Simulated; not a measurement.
# RbCl: thermal expansion from first principles

RbCl, cubic, space group Fm3̄m (No. 225), with a = 6.588 Å. Computed with PBE+D3(BJ) phonons in the quasi-harmonic approximation.

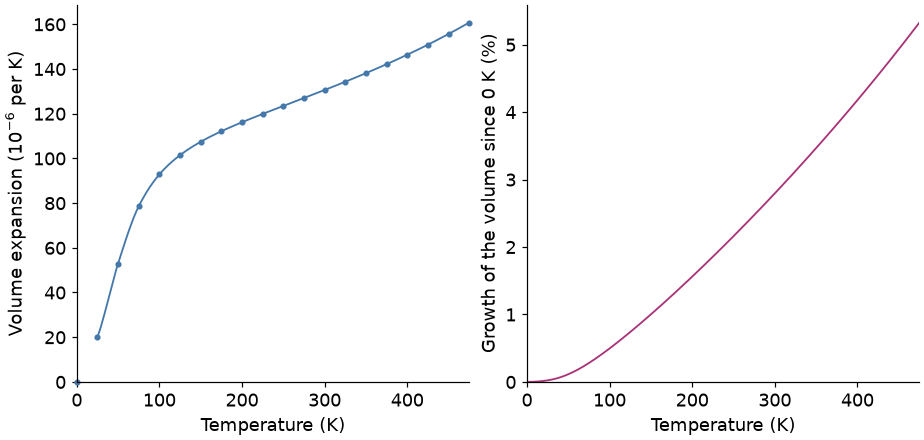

At 300 K the volume grows by 130.6 × 10⁻⁶ per kelvin, which is 43.5 × 10⁻⁶ for a length. From 0 to 475 K the volume grows by 5.33 % in all. The quasi-harmonic approximation behind this lets the phonons depend on the volume and on nothing else, which fails near melting.

Measured cost of this study's runs, whether or not they are used above (unnamed code, PBE+D3(BJ), RbCl, 2 atoms, k-mesh 8×8×8), all on 4 threads of Intel Xeon at 2.70GHz, shared host:

| run | cutoff | q-mesh | wall time |
| --- | --- | --- | --- |
| cell relaxation | 420 eV | – | 5.1 s |
| DFPT phonons and thermal expansion | 487.2 eV | 4×4×4 | 22 min |
